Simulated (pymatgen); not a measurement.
# Solving a cubic structure from its powder pattern

A compound of caesium and bromine in the ratio 1 : 1, with a density of 4.49 g/cm³, gives this powder pattern with Mo Kα radiation (0.7107 Å). What is its structure?

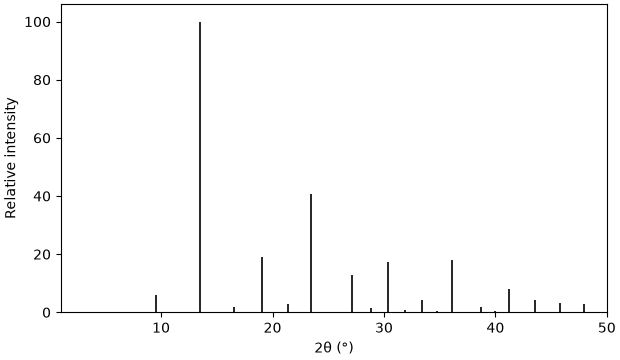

## Solution

1. With Mo Kα radiation (0.7107 Å) the first seven lines stand at 2θ = 9.51°, 13.47°, 16.51°, 19.09°, 21.37°, 23.44° and 27.13°. Their sin² θ stand to each other as 1, 2, 3, 4, 5, 6 and 8, sums of three squares. Odd and even sums both occur, with indices mixed, so the lattice is primitive cubic, with a = 4.286 Å.
2. A formula unit weighs 212.8 g/mol. With the density of 4.49 g/cm³ the cell holds ρa³N_A/M = 1.00 of them, so one.
3. One formula unit in a primitive cubic cell leaves one place of full symmetry for each atom: a corner and the centre of the cell.

CsBr has the caesium chloride structure, space group Pm3̄m, a = 4.286 Å, with eight neighbours at √3a/2 = 3.71 Å. (The pattern is a simulation.)

Measured cost: 1.4 s on 1 thread of Arm Neoverse V2, shared host (pymatgen, X-ray powder pattern, CsBr).
